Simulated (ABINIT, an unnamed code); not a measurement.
# A GW run on Ca2H6Ru (Fm-3m) in ABINIT, with inputs changed

Aim: change inputs of a GW run on Ca2H6Ru (Fm-3m) and see what moves.

Main program and level: ABINIT 10.8.3; LDA and many-body steps on it, plane waves.

## 1. The starting structure

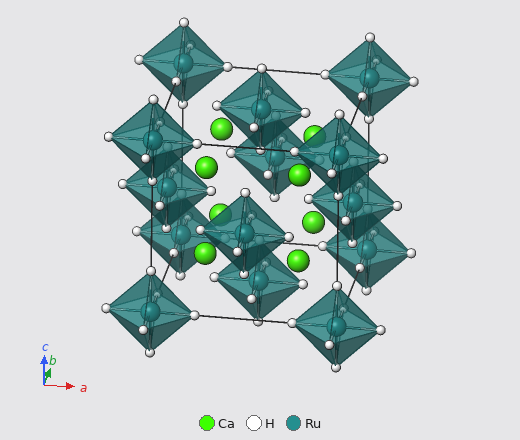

The cell as given, slightly off an axis (calcium green, hydrogen white, ruthenium teal). This picture shows the conventional cell, with its axes. Some periodic images of atoms are drawn too.

Structure file:

```cif
data_structure
_symmetry_space_group_name_H-M 'Fm-3m'
_symmetry_Int_Tables_number 225
_cell_length_a 7.1934
_cell_length_b 7.1934
_cell_length_c 7.1934
_cell_angle_alpha 90.000
_cell_angle_beta 90.000
_cell_angle_gamma 90.000
_cell_volume 372.22
loop_
_atom_site_label
_atom_site_type_symbol
_atom_site_symmetry_multiplicity
_atom_site_Wyckoff_symbol
_atom_site_fract_x
_atom_site_fract_y
_atom_site_fract_z
_atom_site_occupancy
Ca1 Ca 8 c 0.25000 0.25000 0.75000 1
H1 H 24 e 0.00000 0.00000 0.76290 1
Ru1 Ru 4 a 0.00000 0.00000 0.00000 1
```

The cell and positions are those that the Materials Project relaxed with its own functionals (PBE, PBE+U or r2SCAN), kept fixed.

## 2. Screening, 2×2×2 mesh, 82 bands, screening to 114.3 eV

This step: ABINIT 10.8.3; RPA screening on LDA, plane waves, norm-conserving pseudopotentials.

The RPA dielectric matrix is built and inverted for each q.

run.abi reads:

```
acell 3*1.0 Angstrom
rprim 
  -0.000000000000 3.596686060000 3.596686060000
  3.596686060000 -0.000000000000 3.596686060000
  3.596686060000 3.596686060000 -0.000000000000
ntypat 3
znucl 20 1 44
natom 9
typat 1 1 2 2 2 2 2 2 3
xred 
  0.750000000000 0.750000000000 0.750000000000
  0.250000000000 0.250000000000 0.250000000000
  0.762900690000 0.762900690000 0.237099310000
  0.237099310000 0.762900690000 0.237099310000
  0.762900690000 0.237099310000 0.237099310000
  0.237099310000 0.237099310000 0.762900690000
  0.762900690000 0.237099310000 0.762900690000
  0.237099310000 0.762900690000 0.762900690000
  0.000000000000 0.000000000000 0.000000000000
pp_dirpath "pseudos"
pseudos "Ca.upf, H.upf, Ru.upf"
ecut 40
ngkpt 2 2 2
nshiftk 1
shiftk 0 0 0
kptopt 1
chksymbreak 0
istwfk *1
occopt 1
irdwfk 1
optdriver 3
nband 82
ecuteps 4.2
inclvkb 2
awtr 1
symchi 1
indata_prefix "in"
outdata_prefix "out"
tmpdata_prefix "tmp"
```

On the command line:

```console
OMP_NUM_THREADS=1 mpirun -n 4 abinit run.abi > log
```

What it wrote:

```text
.Version 10.8.3 of ABINIT. v10.8.2 released Aug 2026.

 Symmetries : space group Fm -3 m (#225); Bravais cF (face-center cubic)
[... echo of the input left out ...]
== DATASET  1 ==================================================================
-   mpi_nproc: 4, omp_nthreads: 1 (-1 if OMP is not activated)

--- !DatasetInfo
iteration_state: {dtset: 1, }
dimensions: {natom: 9, nkpt: 3, mband: 82, nsppol: 1, nspinor: 1, nspden: 1, mpw: 7640, }
cutoff_energies: {ecut:  40.0, pawecutdg:  -1.0, }
electrons: {nelect:   4.20000000E+01, charge:   0.00000000E+00, occopt:   1.00000000E+00, tsmear:   1.00000000E-02, }

 SCREENING: Calculation of the susceptibility and dielectric matrices

 Based on a program developped by R.W. Godby, V. Olevano, G. Onida, and L. Reining.
 Incorporated in ABINIT by V. Olevano, G.-M. Rignanese, and M. Torrent.
.Using double precision arithmetic ; gwpc =  8

[... cell and pseudopotentials left out ...]
--------------------------------------------------------------------------------

 ==== K-mesh for the wavefunctions ====
 Number of points in the irreducible wedge :     3
[... list of points left out ...]
 Together with 48 symmetry operations and time-reversal symmetry
 yields     8 points in the full Brillouin Zone.

 ==== Q-mesh for the screening function ====
 Number of points in the irreducible wedge :     3
[... list of points left out ...]
 Together with 48 symmetry operations and time-reversal symmetry
 yields     8 points in the full Brillouin Zone.

 setmesh: FFT mesh size selected  =    36x   36x   36
          total number of points  =        46656

 vcoul_init : cutoff-mode = AUXILIARY_FUNCTION
 q-points for optical limit:   1
     1)      0.000010    0.000020    0.000030

- screening: taking advantage of time-reversal symmetry
- Maximum band index for partially occupied states nbvw = 21
- Remaining bands to be divided among processors   nbcw = 61
- Number of bands treated by each node ~15

 Number of electrons calculated from density =   42.0000; Expected =   42.0000
 average of density, n =  0.066883
 r_s =    1.5283
 omega_plasma =   24.9467 [eV]

 calculating chi0 at frequencies [eV] :
  1    0.000000E+00    0.000000E+00
  2    0.000000E+00    2.494670E+01

--------------------------------------------------------------------------------
  q-point number  1        q = ( 0.000000, 0.000000, 0.000000) [r.l.u.]
--------------------------------------------------------------------------------
[... chi0 elements left out ...]
 For q-point:  0.000010 0.000020 0.000030
  dielectric constant =   5.0964
  dielectric constant without local fields =   6.1056

  Average fulfillment of the sum rule on Im[epsilon] for q-point    1 :     50.73  [%]
[... wings left out ...]
  q-point number  2        q = ( 0.500000, 0.000000, 0.000000) [r.l.u.]
--------------------------------------------------------------------------------
[... chi0 elements left out ...]
  Average fulfillment of the sum rule on Im[epsilon] for q-point    2 :     58.46  [%]

 [... 1 further q-points ...]
```

Run time: 11 s. Hardware: 4 MPI ranks of Intel Xeon Platinum 8488C (Sapphire Rapids), shared host; peak memory 0.95 GiB.

Numbers from this step:

```
ε∞ with local fields, on this mesh, along the program's q direction : 5.096
the same without local fields                                       : 6.106
plasma frequency                                                    : 24.95 eV
plane waves in the screening matrix                                 : 259
```

Local fields lower ε∞ by 17 %. On a Γ-centred mesh this coarse the value itself is usually too large, while a short band sum pulls it down.

## 3. Base

The self-energy is evaluated for the states that the input lists, and the levels follow from it, in one-shot runs by the linearised quasiparticle equation.

This step: G0W0 on LDA, plane waves, norm-conserving pseudopotentials.

run.abi, as its differences from that of step 2:

```diff
@@ -30,8 +30,17 @@
 irdwfk 1
-optdriver 3
+optdriver 4
 nband 82
+gwcalctyp 0
+ecutsigx 40
+symsigma 1
+nkptgw 2
+kptgw 
+  0.5000000000 0.5000000000 0.0000000000
+  0.0000000000 0.0000000000 0.0000000000
+bdgw 
+  20 23
+  19 23
 ecuteps 4.2
-inclvkb 2
-awtr 1
-symchi 1
+irdscr 1
+ppmodel 1
 indata_prefix "in"
```

What it wrote:

```text
.Version 10.8.3 of ABINIT. v10.8.2 released Aug 2026.

 Symmetries : space group Fm -3 m (#225); Bravais cF (face-center cubic)
[... echo of the input left out ...]
== DATASET  1 ==================================================================
-   mpi_nproc: 4, omp_nthreads: 1 (-1 if OMP is not activated)

--- !DatasetInfo
iteration_state: {dtset: 1, }
dimensions: {natom: 9, nkpt: 3, mband: 82, nsppol: 1, nspinor: 1, nspden: 1, mpw: 7640, }
cutoff_energies: {ecut:  40.0, pawecutdg:  -1.0, }
electrons: {nelect:   4.20000000E+01, charge:   0.00000000E+00, occopt:   1.00000000E+00, tsmear:   1.00000000E-02, }

 SIGMA: Calculation of the GW corrections

 Based on a program developped by R.W. Godby, V. Olevano, G. Onida, and L. Reining.
 Incorporated in ABINIT by V. Olevano, G.-M. Rignanese, and M. Torrent.
.Using double precision arithmetic ; gwpc =  8

[... cell and pseudopotentials left out ...]
--------------------------------------------------------------------------------

 ==== K-mesh for the wavefunctions ====
 Number of points in the irreducible wedge :     3
[... list of points left out ...]
 Together with 48 symmetry operations and time-reversal symmetry
 yields     8 points in the full Brillouin Zone.

 ==== Q-mesh for screening function ====
 Number of points in the irreducible wedge :     3
[... list of points left out ...]
 Together with 48 symmetry operations and time-reversal symmetry
 yields     8 points in the full Brillouin Zone.

 vcoul_init : cutoff-mode = AUXILIARY_FUNCTION
 q-points for optical limit:   1
     1)      0.000010    0.000020    0.000030
 setmesh: FFT mesh size selected  =    60x   60x   60
          total number of points  =       216000

 Number of electrons calculated from density =   42.0000; Expected =   42.0000
 average of density, n =  0.066883
 r_s =    1.5283
 omega_plasma =   24.9467 [eV]

 === KS Band Gaps ===
  >>>> For spin  1
   Minimum direct gap =   2.2995 [eV], located at k-point      :   0.5000  0.5000  0.0000
   Fundamental gap    =   2.2995 [eV], Top of valence bands at :   0.5000  0.5000  0.0000
                                       Bottom of conduction at :   0.5000  0.5000  0.0000
 SIGMA fundamental parameters:
 PLASMON POLE MODEL  1
 number of plane-waves for SigmaX                 7631
 number of plane-waves for SigmaC and W            259
 number of plane-waves for wavefunctions          7631
 number of bands                                    82
 number of independent spin polarizations            1
 number of spinorial components                      1
 number of k-points in IBZ                           3
 number of q-points in IBZ                           3
 number of symmetry operations                      48
 number of k-points in BZ                            8
 number of q-points in BZ                            8
 number of frequencies for dSigma/dE                 9
 frequency step for dSigma/dE [eV]                0.25
 number of omega for Sigma on real axis              0
 max omega for Sigma on real axis  [eV]           0.00
 zcut for avoiding poles [eV]                     0.10

 EPSILON^-1 parameters (SCR file):
 dimension of the eps^-1 matrix on file            259
 dimension of the eps^-1 matrix used               259
 number of plane-waves for wavefunctions          7631
 number of bands                                    82
 number of q-points in IBZ                           3
 number of frequencies                               2
 number of real frequencies                          1
 number of imag frequencies                          1

 matrix elements of self-energy operator (all in [eV])

 Perturbative Calculation

--- !SelfEnergy_ee
iteration_state: {dtset: 1, }
kpoint     : [   0.500,    0.500,    0.000, ]
spin       : 1
KS_gap     :    2.300
QP_gap     :    3.533
Delta_QP_KS:    1.233
data: !SigmaeeData |
     Band     E0 <VxcDFT>   SigX SigC(E0)      Z dSigC/dE  Sig(E)    E-E0       E
       20   4.296 -18.712 -21.911   3.869   0.781  -0.281 -18.189   0.523   4.819
       21   4.296 -18.712 -21.911   3.869   0.781  -0.281 -18.189   0.523   4.819
       22   6.595 -15.238 -10.103  -2.984   0.816  -0.225 -13.482   1.756   8.351
       23   7.882 -12.575  -6.177  -3.826   0.826  -0.210 -10.449   2.126  10.008

--- !SelfEnergy_ee
iteration_state: {dtset: 1, }
kpoint     : [   0.000,    0.000,    0.000, ]
spin       : 1
KS_gap     :    4.198
QP_gap     :    6.061
Delta_QP_KS:    1.863
data: !SigmaeeData |
     Band     E0 <VxcDFT>   SigX SigC(E0)      Z dSigC/dE  Sig(E)    E-E0       E
       19   4.169 -18.325 -21.631   3.853   0.781  -0.281 -17.898   0.427   4.596
       20   4.169 -18.325 -21.631   3.853   0.781  -0.281 -17.898   0.427   4.596
       21   4.169 -18.325 -21.631   3.853   0.781  -0.281 -17.898   0.427   4.596
       22   8.367 -15.564  -8.951  -3.790   0.811  -0.233 -13.275   2.290  10.656
       23   8.367 -15.564  -8.951  -3.790   0.811  -0.233 -13.275   2.290  10.656

== END DATASET(S) ==============================================================
================================================================================

 -outvars: echo values of variables after computation  --------
           etotal      0.0000000000E+00
            nband          82
             nkpt           3
          spgroup         225
 [... the other variables as echoed above ...]

 Calculation completed.
```

Elapsed: 6.3 s, on 4 MPI ranks; peak memory 0.96 GiB.

Numbers from this step:

| Item | Value |
| --- | --- |
| G0W0 gap on the points computed | 3.532 eV |
| starting gap on the mesh | 2.299 eV |
| k of the valence top | 0.5, 0.5, 0 |
| k of the conduction bottom | 0.5, 0.5, 0 |
| Z at the valence top | 0.781 |
| Z at the conduction bottom | 0.816 |
| least direct G0W0 gap on the computed points | 3.532 eV |

The gap on the mesh goes from 2.30 eV to 3.53 eV, a correction of +1.23 eV.

## 4. Fewer bands in the self-energy

run.abi, as its differences from that of step 3:

```diff
@@ -31,3 +31,3 @@
 optdriver 4
-nband 82
+nband 27
 gwcalctyp 0
```

What it wrote:

```text
.Version 10.8.3 of ABINIT. v10.8.2 released Aug 2026.

 Symmetries : space group Fm -3 m (#225); Bravais cF (face-center cubic)
[... echo of the input left out ...]
== DATASET  1 ==================================================================
-   mpi_nproc: 4, omp_nthreads: 1 (-1 if OMP is not activated)

--- !DatasetInfo
iteration_state: {dtset: 1, }
dimensions: {natom: 9, nkpt: 3, mband: 27, nsppol: 1, nspinor: 1, nspden: 1, mpw: 7640, }
cutoff_energies: {ecut:  40.0, pawecutdg:  -1.0, }
electrons: {nelect:   4.20000000E+01, charge:   0.00000000E+00, occopt:   1.00000000E+00, tsmear:   1.00000000E-02, }

 SIGMA: Calculation of the GW corrections

 Based on a program developped by R.W. Godby, V. Olevano, G. Onida, and L. Reining.
 Incorporated in ABINIT by V. Olevano, G.-M. Rignanese, and M. Torrent.
.Using double precision arithmetic ; gwpc =  8

[... cell and pseudopotentials left out ...]
--------------------------------------------------------------------------------

 ==== K-mesh for the wavefunctions ====
 Number of points in the irreducible wedge :     3
[... list of points left out ...]
 Together with 48 symmetry operations and time-reversal symmetry
 yields     8 points in the full Brillouin Zone.

 ==== Q-mesh for screening function ====
 Number of points in the irreducible wedge :     3
[... list of points left out ...]
 Together with 48 symmetry operations and time-reversal symmetry
 yields     8 points in the full Brillouin Zone.

 vcoul_init : cutoff-mode = AUXILIARY_FUNCTION
 q-points for optical limit:   1
     1)      0.000010    0.000020    0.000030
 setmesh: FFT mesh size selected  =    60x   60x   60
          total number of points  =       216000

 Number of electrons calculated from density =   42.0000; Expected =   42.0000
[...]
number of omega for Sigma on real axis              0
 max omega for Sigma on real axis  [eV]           0.00
 zcut for avoiding poles [eV]                     0.10

 EPSILON^-1 parameters (SCR file):
 dimension of the eps^-1 matrix on file            259
 dimension of the eps^-1 matrix used               259
 number of plane-waves for wavefunctions          7631
 number of bands                                    82
 number of q-points in IBZ                           3
 number of frequencies                               2
 number of real frequencies                          1
 number of imag frequencies                          1

 matrix elements of self-energy operator (all in [eV])

 Perturbative Calculation

--- !SelfEnergy_ee
iteration_state: {dtset: 1, }
kpoint     : [   0.500,    0.500,    0.000, ]
spin       : 1
KS_gap     :    2.300
QP_gap     :    3.890
Delta_QP_KS:    1.591
data: !SigmaeeData |
     Band     E0 <VxcDFT>   SigX SigC(E0)      Z dSigC/dE  Sig(E)    E-E0       E
       20   4.296 -18.712 -21.911   5.055   0.799  -0.251 -17.228   1.484   5.780
       21   4.296 -18.712 -21.911   5.055   0.799  -0.251 -17.228   1.484   5.780
       22   6.595 -15.238 -10.103  -1.507   0.847  -0.180 -12.163   3.075   9.670
[...]
--- !SelfEnergy_ee
iteration_state: {dtset: 1, }
kpoint     : [   0.000,    0.000,    0.000, ]
spin       : 1
KS_gap     :    4.198
QP_gap     :    6.824
Delta_QP_KS:    2.627
data: !SigmaeeData |
     Band     E0 <VxcDFT>   SigX SigC(E0)      Z dSigC/dE  Sig(E)    E-E0       E
[...]
22   8.367 -15.564  -8.951  -1.905   0.854  -0.170 -11.542   4.023  12.389
       23   8.367 -15.564  -8.951  -1.905   0.854  -0.170 -11.542   4.023  12.389

== END DATASET(S) ==============================================================
================================================================================

 -outvars: echo values of variables after computation  --------
           etotal      0.0000000000E+00
            nband          27
             nkpt           3
          spgroup         225
 [... the other variables as echoed above ...]

 Calculation completed.
```

Wall time 5.1 s (4 MPI ranks); peak memory 0.94 GiB; 20 s of CPU time.

Numbers from this step:

- G0W0 gap on the points computed: 3.890 eV
- starting gap on the mesh: 2.299 eV
- k of the valence top: 0.5, 0.5, 0
- k of the conduction bottom: 0.5, 0.5, 0
- Z at the valence top: 0.799
- Z at the conduction bottom: 0.847
- least direct G0W0 gap on the computed points: 3.890 eV

(Part 1 of 2 ends here.)

[Paths, hosts, dates, memory and timing lines, banners, echoed tables and standing remarks are left out of the program output.]

[Logs are printed without paths, hosts, clocks, repeated set-up lines and the standing remarks that a program may print on its own settings, such as how far it seeks lower states.]

[Runs of the session that timed out or met a known fault of the program may be left out.]

[Hosts, paths, dates, database ids (printed as entryN), source tags and the programs' standing remarks are cut or masked in the printed files.]

[G0W0 gaps are taken among the corrected bands and points alone; a level outside them can change the order at an edge.]

[Where the unnamed code stands beside ABINIT at settings called matched, ABINIT's density can come from a denser mesh and the files from another edition; pairs whose starting gaps differed by over 0.03 eV were left out, so agreement reads better than it is.]
